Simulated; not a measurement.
# KCaF₃: crystal structure

KCaF₃ (space group Pm3̄m, No. 221); a = 4.407 Å. Cell and atoms were relaxed with PBEsol.

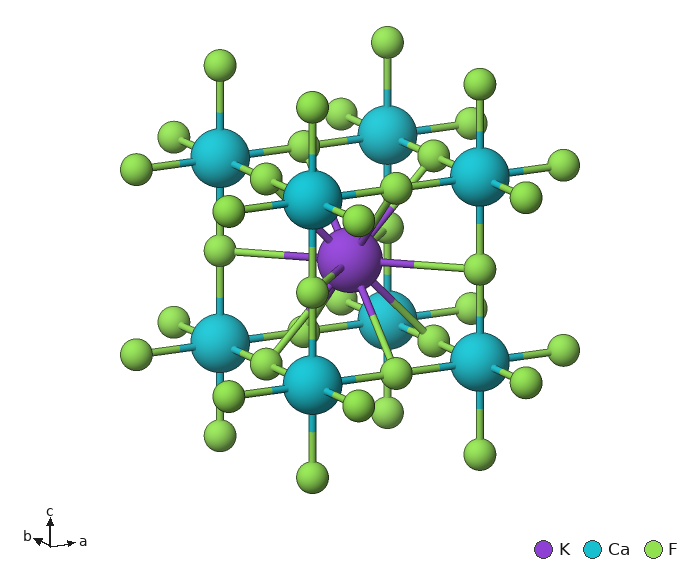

Atoms beyond the cell are drawn where they complete the neighbours of those inside.

Around each K lie twelve F, at the corners of a regular cuboctahedron, 3.12 Å away. Around each Ca lie six F, at the corners of a regular octahedron, 2.20 Å away. The KF₁₂ cuboctahedra share faces and corners with one another. The CaF₆ octahedra share corners with one another. Each F is bound to two Ca and four K. The bonds link all atoms into one three-dimensional net.

The conventional cell holds 1 formula unit in 85.6 Å³, which makes a density of 2.64 g/cm³. Whether KCaF₃ takes this structure at room conditions isn't tested here.

Cost of the run (cell relaxation, PBEsol, KCaF3, 5 atoms, k-mesh 6×6×6, cutoff 420 eV): 5 s of wall time on 4 threads of Arm Neoverse V1, shared host.
